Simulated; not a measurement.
# Preparing HfO2 (P2_1/c) as a host crystal

Aim: the runs on the perfect crystal HfO2 (P2_1/c) that a defect calculation needs first.

Method: plane-wave PAW DFT, PBEsol; relaxation of the host's cell and atoms; PAW set soft_1, in the first sound run; inputs show where later runs differ.

### 1. Starting point

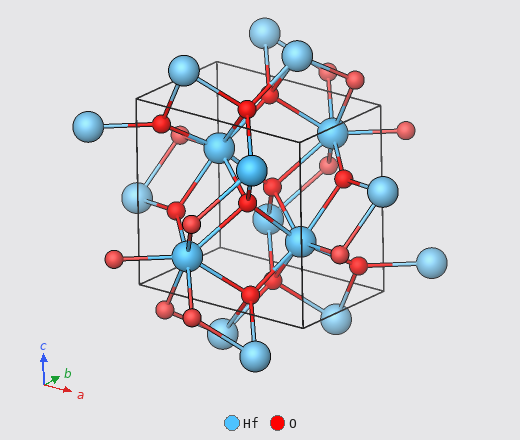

Start, viewed slightly off an axis; hafnium blue, oxygen red. Some periodic images of atoms are drawn too.

### 2. Host cell relaxation

Cell and atoms are relaxed together, until forces and stress fall under their thresholds.

Input file cell/input.yaml:

```yaml
crystal:
  lattice:
    - [5.094175, 0.0, 0.0]
    - [0.0, 5.1506447, 0.0]
    - [-0.876169, 0.0, 5.2029535]
  atoms:
    - { symbol: Hf, position: [0.27613578, 0.45806468, 0.70790733] }
    - { symbol: Hf, position: [0.72386422, 0.95806468, 0.79209267] }
    - { symbol: Hf, position: [0.72386422, 0.54193532, 0.29209267] }
    - { symbol: Hf, position: [0.27613578, 0.04193532, 0.20790733] }
    - { symbol: O, position: [0.44799782, 0.74252595, 0.97857799] }
    - { symbol: O, position: [0.55200218, 0.24252595, 0.52142201] }
    - { symbol: O, position: [0.55200218, 0.25747405, 0.02142201] }
    - { symbol: O, position: [0.44799782, 0.75747405, 0.47857799] }
    - { symbol: O, position: [0.06836078, 0.33075888, 0.34625278] }
    - { symbol: O, position: [0.93163922, 0.83075888, 0.15374722] }
    - { symbol: O, position: [0.93163922, 0.66924112, 0.65374722] }
    - { symbol: O, position: [0.06836078, 0.16924112, 0.84625278] }
basis:
  ecutwfc: 420
  xc_grid: 2
hamiltonian:
  xc: pbesol
  pseudopotentials: { kind: paw, paw: { folder: soft_1 }, xc_functional: pbe }
kpoints:
  mp_grid: { grid: [6, 6, 6] }
scf:
  occupations: { method: fixed }
  max_iter: 100
relax:
  f_tol: 0.005
  max_steps: 60
  cell: {}
output:
  forces: true
  stress: true
checkpoint:
  write: "../cell.run"
  compress: false
  write_wavefunctions: false
  write_every: 100000
```

Run with:

```
$ dft run input.yaml --threads 32 --pin off --max-ram 84787MiB --backend cpu --events-out ev --progress --plain --runs-dir out
```

Numbers of over 12 decimals in the logs are rounded to 6 here.

The log of the run:

```text
[... repeated set-up lines and file paths are left out, and long positions are rounded to six places ...]
Engine: dft, aarch64-unknown-linux-gnu
Pseudopotentials: kind: paw
Pseudopotential: Hf, paw, valence charge 26, recommended cutoff 420 eV (normal), soft_1/Hf.paw
Pseudopotential: O, paw, valence charge 6, recommended cutoff 420 eV (normal), soft_1/O.paw
Functional definition: PBEsol
  exchange = pbesol_x
  correlation = pbesol_c
Crystal: 12 atoms, lattice volume = 136.517 Å³
Basis set: ecut = 420 eV, 2677 PW (Γ), exchange–correlation on 72×72×72 points (8 copies of the dense FFT grid, shifted against one another)
Bands: 92, of which v1, the nominal top of the filled ones, is band 76 counted from 1 (75 counted from 0)
Symmetry: 4 space group operations
Space group: P21/c (ITA 14), of the structure as read, at distance tolerance 5.1e-5 Å
k-points: 80 of 216
Non-local potential: Hf, projectors of the file, l = 0: 3, l = 1: 2, l = 2: 2, l = 3: 3
Non-local potential: O, projectors of the file, l = 0: 2, l = 1: 2, l = 2: 1
PAW form: soft (Blöchl's): semilocal exchange-correlation on the pseudo side does not see the compensation charge
PAW frozen core: Hf, regenerated for the run's functional, and the local potential with it (the file was generated under x = pbe(κ = 0.804, μ = 0.219515), c = pbe(β = 0.066725))
PAW frozen core: O, regenerated for the run's functional, and the local potential with it (the file was generated under x = pbe(κ = 0.804, μ = 0.219515), c = pbe(β = 0.066725))
PAW one-centre angular grid: Hf, 590 points (default); XC on 64 Gauss nodes
PAW one-centre angular grid: O, 110 points (default); XC on 64 Gauss nodes
Initial density: superposition of atomic densities (chi_scale 0.1, normalization cell, long waves kept (reshape's long-wave potential 0.02 eV rms))
Initial wavefunctions: pseudopotential atomic-orbital guess
Functional: x = pbesol(κ = 0.804, μ = 0.123457), c = pbesol(β = 0.046)
SCF iter   1: F=—  HF=-66907.276322 eV  |Δ(HF+E_count)|=         —  Δρ=9.31e-2  dr2=9.67e0  Hψ=20105
preconditioner: auto → Resta (q_TF=auto, 2.778 Å⁻¹)  ε∞=4.9  [insulator: Δε(μ)=3.037 eV  Ē_g=19.248 eV  n_scr=48 (ndim 8)  ℏωp=38.1 eV  f_vac=0.007  ε∞_Penn≈4.9]
SCF iter   2: F=—  HF=-66905.037303 eV  |Δ(HF+E_count)|=    2.24e0  Δρ=4.19e-2  dr2=2.25e0  Hψ=14446
[...]
SCF iter  11: F=-66904.250994 eV  HF=-66904.250994 eV  |Δ(HF+E_count)|=   1.63e-7  Δρ=3.42e-6  dr2=1.66e-8  Hψ=30154
SCF 1 converged in 11 iterations: F = -66904.250994 eV  dr2 = 1.66e-8
  greatest PAW one-centre occupation: 0.999 electrons in one spin orbital (limit 2), on the Hf atom at site 2 (counted from 0), in its partial waves of l = 3
relax step   1: F+E_penalty+E_count = -66904.25099370 eV  Δ(F+E_penalty+E_count) = +0.000e0 eV  max|allowed force component| = 1.530e-1 eV/Å  Δτ_max = 0.0000 Å  P = +1.784 GPa  Ω = 136.517 Å³  (11 SCF iters, dr2 threshold 1.00e-7 eV, accepted)
[... the SCF cycles and remarks between the steps are left out from here to the last step ...]
relax step   2: F+E_penalty+E_count = -66904.25417460 eV  Δ(F+E_penalty+E_count) = -3.181e-3 eV  max|allowed force component| = 4.125e-2 eV/Å  Δτ_max = 0.0070 Å  P = -0.336 GPa  Ω = 137.526 Å³  energy of the carried Pulay correction = -3.512e-3 eV  (7 SCF iters, dr2 threshold 1.20e-6 eV, accepted)
relax step   3: F+E_penalty+E_count = -66904.25546794 eV  Δ(F+E_penalty+E_count) = -1.293e-3 eV  max|allowed force component| = 1.814e-2 eV/Å  Δτ_max = 0.0037 Å  P = -0.118 GPa  Ω = 137.425 Å³  energy of the carried Pulay correction = -3.160e-3 eV  (5 SCF iters, dr2 threshold 5.72e-7 eV, accepted)
relax step   4: F+E_penalty+E_count = -66904.25729885 eV  Δ(F+E_penalty+E_count) = -1.831e-3 eV  max|allowed force component| = 2.235e-2 eV/Å  Δτ_max = 0.0251 Å  P = -0.033 GPa  Ω = 137.240 Å³  energy of the carried Pulay correction = -2.517e-3 eV  (7 SCF iters, dr2 threshold 1.23e-7 eV, accepted)
relax step   5: F+E_penalty+E_count = -66904.25800261 eV  Δ(F+E_penalty+E_count) = -7.038e-4 eV  max|allowed force component| = 1.420e-2 eV/Å  Δτ_max = 0.0217 Å  P = -0.077 GPa  Ω = 137.121 Å³  energy of the carried Pulay correction = -2.105e-3 eV  (7 SCF iters, dr2 threshold 3.12e-8 eV, accepted)
relax step   6: F+E_penalty+E_count = -66904.25822769 eV  Δ(F+E_penalty+E_count) = -2.251e-4 eV  max|allowed force component| = 1.887e-3 eV/Å  Δτ_max = 0.0060 Å  P = +0.002 GPa  Ω = 137.124 Å³  energy of the carried Pulay correction = -2.117e-3 eV  (5 SCF iters, dr2 threshold 1.80e-7 eV, accepted)
[...]
iter 1 solved again at ethr=2.67e-8 eV; its pass at ethr=3.10e-3 eV (dr2=4.06e-5 eV) is discarded
SCF iter   1: F=—  HF=-66904.260320 eV  |Δ(HF+E_count)|=         —  Δρ=1.44e-4  dr2=9.45e-7  Hψ=44716
[...]
SCF iter   2: F=—  HF=-66904.260391 eV  |Δ(HF+E_count)|=   7.10e-5  Δρ=7.32e-5  dr2=2.96e-7  Hψ=12633
SCF iter   3: F=—  HF=-66904.260422 eV  |Δ(HF+E_count)|=   3.12e-5  Δρ=1.19e-5  dr2=4.74e-8  Hψ=10939
SCF iter   4: F=—  HF=-66904.260422 eV  |Δ(HF+E_count)|=   5.17e-7  Δρ=1.94e-6  dr2=3.22e-9  Hψ=11533
SCF iter   5: F=—  HF=-66904.260422 eV  |Δ(HF+E_count)|=   1.25e-8  Δρ=8.92e-7  dr2=1.12e-9  Hψ=12921
SCF iter   6: F=—  HF=-66904.260422 eV  |Δ(HF+E_count)|=   1.11e-9  Δρ=4.12e-7  dr2=1.80e-10  Hψ=8510
SCF iter   7: F=-66904.260422 eV  HF=-66904.260422 eV  |Δ(HF+E_count)|=  3.20e-10  Δρ=1.52e-7  dr2=1.99e-11  Hψ=28197
SCF 7 converged in 7 iterations: F = -66904.260422 eV  dr2 = 1.99e-11
relax step   7: F+E_penalty+E_count = -66904.26042248 eV  Δ(F+E_penalty+E_count) = -2.195e-3 eV  max|allowed force component| = 2.017e-3 eV/Å  Δτ_max = 0.0000 Å  P = +0.032 GPa  Ω = 137.124 Å³  stress off target by 4.59e-2 GPa  SCF on the basis re-selected at this cell (its energy is not comparable with the rows above)  (7 SCF iters)
basis re-selected at this cell: Δ(F+E_penalty+E_count) = -2.195e-3 eV, ΔP = +0.030 GPa vs the last step (what re-selecting the basis moved, of the pressure what is left beyond the Pulay correction that the steps carried, after the strain that the cell walked [...]
SCF converged after 7 iterations
Free energy (F): -66904.260422 eV
Harris-Foulkes:  -66904.260422 eV  (|F-HF|=1.46e-11)
Internal energy: -66904.260422 eV  (E = F + TS)
E sigma→0 (E₀):  -66904.260422 eV
Fermi energy:    12.995814 eV
--- Per-component energies (eV) ---
  E_band       = -157.874554
  E_kinetic    = 2971.047470
  E_local      = -29481.912859  (includes V_loc(G=0)·N_el)
  E_nonlocal   = 705.731295
  E_hartree    = 14002.749980
  E_xc         = -1623.480972
  E_vxc        = -1743.989866  (∫ρ·V_xc dr)
  E_paw        = -31573.299689  (= ΣΔE_a)
  E_vpaw       = -614.256730  (= ΣTr[D̂ρ^β])
  E_aug_tail   = 0.006528  (compensation charges beyond the density's cutoff)
  E_ewald      = -21910.388703
  E_core_change = 5.286528  (= ΣΔE_core)
  E_smearing   = -0.000000  (= −TS)
  E_closure    = 0.000000  (closes the sum)
  Σ components = -66904.260422   (vs F -66904.260422, Δ=0.00e0)
--- Forces (eV/Å), atoms counted from 1 ---
  atom   1  Hf     0.00005037     0.00201716    -0.00041454
  atom   2  Hf    -0.00005037     0.00201716     0.00041454
  atom   3  Hf    -0.00005037    -0.00201716     0.00041454
  atom   4  Hf     0.00005037    -0.00201716    -0.00041454
  atom   5  O     -0.00093199     0.00022861     0.00002958
  atom   6  O      0.00093199     0.00022861    -0.00002958
  [... 6 more lines of this table ...]
  max |Σ_I F_I| component: 0.00e0 eV/Å
--- Stress (GPa, compression-positive) ---
        0.027246       0.000000      -0.005409
        0.000000       0.045878       0.000000
       -0.005409       0.000000       0.022463
  P = ⅓ Tr σ = 0.0319 GPa (0.319 kbar)
--- Relaxed structure (6 steps of the walk, 6 accepted, 1 SCFs on fresh bases) ---
  F+E_penalty+E_count = -66904.26042248 eV   max|allowed force component| = 2.017e-3 eV/Å   (the final SCF, on the basis selected at the relaxed cell)
  cell:  # Å, volume = 137.1243 Å³
    - [5.096062, 0.0, -0.00164836]
    - [0.0, 5.177531, 0.0]
    - [-0.878177, 0.0, 5.197337]
  atoms:
    - { symbol: Hf, position: [0.277155, 0.457022, 0.708187] }
    - { symbol: Hf, position: [0.722845, 0.957022, 0.791813] }
    - { symbol: Hf, position: [0.722845, 0.542978, 0.291813] }
    - { symbol: Hf, position: [0.277155, 0.042978, 0.208187] }
    - { symbol: O, position: [0.447132, 0.741797, 0.980022] }
    - { symbol: O, position: [0.552868, 0.241797, 0.519978] }
  [... 6 more lines of this table ...]
```

Elapsed: 14 s, on 32 threads of Arm Neoverse V2, shared host; peak memory 2.3 GiB.

Relaxation path:

```csv
step,energy less that of the first step (eV),largest force component (eV/Å),pressure (GPa),volume (Å³)
1,0.0000,0.1530,1.78,136.52
2,-0.0032,0.0412,-0.34,137.53
3,-0.0045,0.0181,-0.12,137.42
4,-0.0063,0.0223,-0.03,137.24
5,-0.0070,0.0142,-0.08,137.12
6,-0.0072,0.0019,0.00,137.12
7*,-0.0094,0.0020,0.03,137.12
```

Relaxation steps marked * repeat the geometry before them on a plane-wave basis chosen anew for their cell, so energy and pressure can jump there.

The run keeps the 4 symmetry operations that it works with, so distortions that break them were not tested.

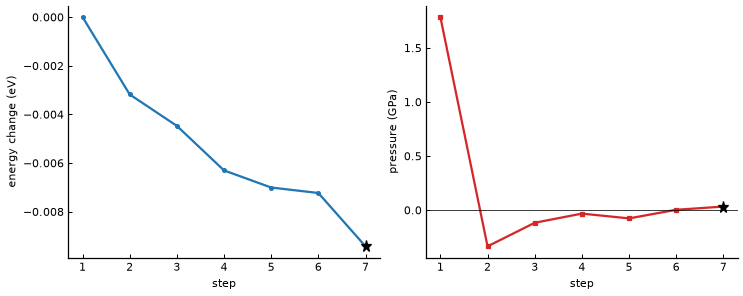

Energy and pressure along the relaxation. Stars mark steps on a basis chosen anew.

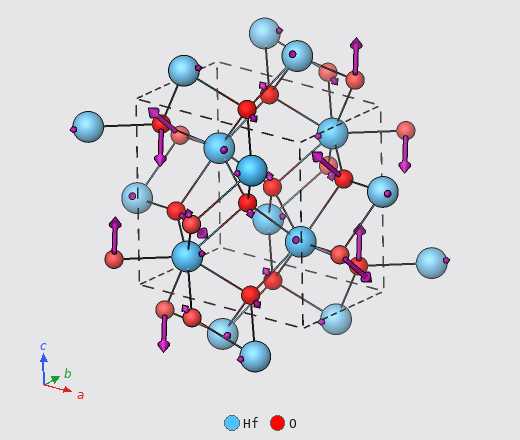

Displacements in the relaxation, exaggerated, measured against the changing cell; the longest in the cell stands for 0.05 Å. Some periodic images of atoms are drawn too.

```csv
cell as run,before,after,change
a (Å),5.094,5.096,+0.0 %
b (Å),5.151,5.178,+0.5 %
c (Å),5.276,5.271,-0.1 %
β (°),99.56,99.61,+0.1 %
volume (Å³/atom),11.38,11.43,+0.4 %
```

The atoms that moved most (Å, as changes of fractional coordinates times the final cell):

```csv
atom,dx,dy,dz,length
O10,-0.020,0.035,0.028,0.049
O11,-0.020,-0.035,0.028,0.049
O9,0.020,0.035,-0.028,0.049
O12,0.020,-0.035,-0.028,0.049
O8,-0.006,0.004,0.007,0.010
O5,-0.006,-0.004,0.007,0.010
O7,0.006,0.004,-0.007,0.010
O6,0.006,-0.004,-0.007,0.010
```

This step gave:

* pressure: 0.03186 GPa

The relaxation ends with a largest force component of 0.0020 eV/Å and a pressure of 0.03 GPa.

### 3. Dielectric tensors of the host

The response to a uniform electric field gives the electronic dielectric tensor.

This step: plane-wave PAW DFPT, PBEsol; dielectric tensors, Born charges and zone-centre modes of the host; PAW set soft_1.

Input file eps/input.yaml:

```yaml
crystal:
  lattice:
    - [5.0960620715, 0.0, -0.0016483557]
    - [0.0, 5.1775305436, 0.0]
    - [-0.8781771194, 0.0, 5.1973371285]
  atoms:
    - { symbol: Hf, position: [0.2771546276, 0.4570220761, 0.7081870593] }
    - { symbol: Hf, position: [0.7228453724, 0.9570220761, 0.7918129407] }
    - { symbol: Hf, position: [0.7228453724, 0.5429779239, 0.2918129407] }
    - { symbol: Hf, position: [0.2771546276, 0.0429779239, 0.2081870593] }
    - { symbol: O, position: [0.447131741, 0.7417965992, 0.9800218393] }
    - { symbol: O, position: [0.552868259, 0.2417965992, 0.5199781607] }
    - { symbol: O, position: [0.552868259, 0.2582034008, 0.0199781607] }
    - { symbol: O, position: [0.447131741, 0.7582034008, 0.4800218393] }
    - { symbol: O, position: [0.0712950624, 0.3374659056, 0.3407824343] }
    - { symbol: O, position: [0.9287049376, 0.8374659056, 0.1592175657] }
    - { symbol: O, position: [0.9287049376, 0.6625340944, 0.6592175657] }
    - { symbol: O, position: [0.0712950624, 0.1625340944, 0.8407824343] }
basis:
  ecutwfc: 420
hamiltonian:
  xc: pbesol
  pseudopotentials: { kind: paw, paw: { folder: soft_1 }, xc_functional: pbe }
kpoints:
  mp_grid: { grid: [5, 5, 5] }
scf:
  occupations: { method: fixed }
  max_iter: 100
phonons:
  method: dfpt
  dielectric: true
  rigid_motions: translations
```

The log of the run:

```text
[...]
Crystal: 12 atoms, lattice volume = 137.124 Å³
Basis set: ecut = 420 eV, 2689 PW (Γ), exchange–correlation on 72×72×72 points (8 copies of the dense FFT grid, shifted against one another)
Bands: 92, of which v1, the nominal top of the filled ones, is band 76 counted from 1 (75 counted from 0)
Symmetry: 4 space group operations
k-points: 63 of 125 (irreducible under 1 space group operation, time reversal used)
[...]
SCF iter   1: F=—  HF=-66907.278318 eV  |Δ(HF+E_count)|=         —  Δρ=9.33e-2  dr2=9.75e0  Hψ=16207
[...]
SCF iter   2: F=—  HF=-66905.030894 eV  |Δ(HF+E_count)|=    2.25e0  Δρ=4.16e-2  dr2=2.23e0  Hψ=11585
[...]
SCF iter  15: F=-66904.260385 eV  HF=-66904.260385 eV  |Δ(HF+E_count)|=  1.46e-11  Δρ=7.68e-8  dr2=6.46e-12  Hψ=32998
SCF 1 converged in 15 iterations: F = -66904.260385 eV  dr2 = 6.46e-12
[...]
NSCF: frozen V_eff on 9 k-points
DFPT response loops at Γ: preconditioner auto → Resta (q_TF=auto, 2.776 Å⁻¹)  ε∞=3.9 (no band partly filled); β = 1.00, the filter's whole step (`scf.mixing.beta` (0.50) is not read by the response loops at its default; [...]
── the response to a field inside a basis, on 6×6×6 k-points: an SCF that follows is theirs, and a resumed run solves both again ──
Bands: 77, of which v1, the nominal top of the filled ones, is band 76 counted from 1 (75 counted from 0)
k-points: 54 of 216
[...]
Eigensolver: Dense (54 Hₖ)
SCF iter   1: F=—  HF=-66903.978605 eV  |Δ(HF+E_count)|=         —  Δρ=5.73e-4  dr2=1.10e-4
[...]
SCF iter   5: F=-66903.978636 eV  HF=-66903.978636 eV  |Δ(HF+E_count)|=   2.36e-7  Δρ=9.53e-6  dr2=8.54e-8
SCF 1 converged in 5 iterations: F = -66903.978636 eV  dr2 = 8.54e-8
[...]
SCF converged after 15 iterations
[...]
246.25      1             0.2715
        249.50      1             0.0000
        249.86      1            16.8963
        309.66      1            63.3043
        324.39      1             0.0000
        325.38      1             0.0000
        331.22      1            26.1863
        343.08      1            36.8957
        376.31      1             0.0000
        385.35      1            42.3848
        390.98      1             0.0000
        400.53      1            28.4732
        482.18      1             0.0000
        489.64      1            13.4309
        500.51      1             0.0000
        501.82      1            19.8667
        537.93      1             0.0000
        557.07      1             0.0000
        591.46      1            13.4932
        617.07      1             0.0000
        641.22      1             0.0456
        651.68      1             0.0000
        718.58      1            15.6007
        755.51      1             0.0000
  optical modes at Γ + LO–TO along q̂ = [1.0000, 0.0000, 0.0000]:
      ω (cm⁻¹)  modes    IR ((D/Å)²/amu)
        116.31      1             0.0000
        126.95      1             0.0000
        129.57      1             0.0373
        130.17      1             0.0000
        143.74      1             0.0000
        162.96      1             0.0000
        179.02      1             0.8567
        238.21      1             0.0000
        244.96      1             5.4523
        246.95      1             1.3761
        249.50      1             0.0000
        249.86      1            16.8963
        324.39      1             0.0000
        325.38      1             0.0000
        331.04      1            22.1609
        343.08      1            36.8957
[...]
optical modes at Γ + LO–TO along q̂ = [0.0000, 1.0000, 0.0000]:
      ω (cm⁻¹)  modes    IR ((D/Å)²/amu)
[...]
optical modes at Γ + LO–TO along q̂ = [0.0000, 0.0000, 1.0000]:
      ω (cm⁻¹)  modes    IR ((D/Å)²/amu)
[...]
489.64      1            13.4309
        495.90      1            19.6809
        500.51      1             0.0000
        537.93      1             0.0000
        557.07      1             0.0000
        591.46      1            13.4932
        617.07      1             0.0000
        632.38      1            77.0506
        641.22      1             0.0456
        651.68      1             0.0000
        720.98      1            18.0888
        755.51      1             0.0000
```

Elapsed: 90 s, on 32 threads; peak memory 4.8 GiB; 34 min of CPU time.

Electronic dielectric tensor:

```
5.04 0.00 0.14
0.00 5.07 0.00
0.14 0.00 4.75
```

Static dielectric tensor:

```
20.65  0.00  1.35
 0.00 18.84  0.00
 1.35  0.00 15.26
```

The principal values of the electronic dielectric tensor are 4.69, 5.07 and 5.10. The principal values of the static dielectric tensor are 14.94, 18.84 and 20.97.

(Continued in part 2 of 2.)

[Logs are printed without paths, hosts, clocks, repeated set-up lines and the standing remarks that a program may print on its own settings, such as how far it seeks lower states.]

[Hosts, paths, dates, database ids (printed as entryN), source tags and the programs' standing remarks are cut or masked in the printed files.]

[Runs of the host that timed out are not shown.]

[For some hosts the program warned that the k-mesh of the response run may be too coarse for force constants and the static dielectric constant; such warnings are not always shown.]
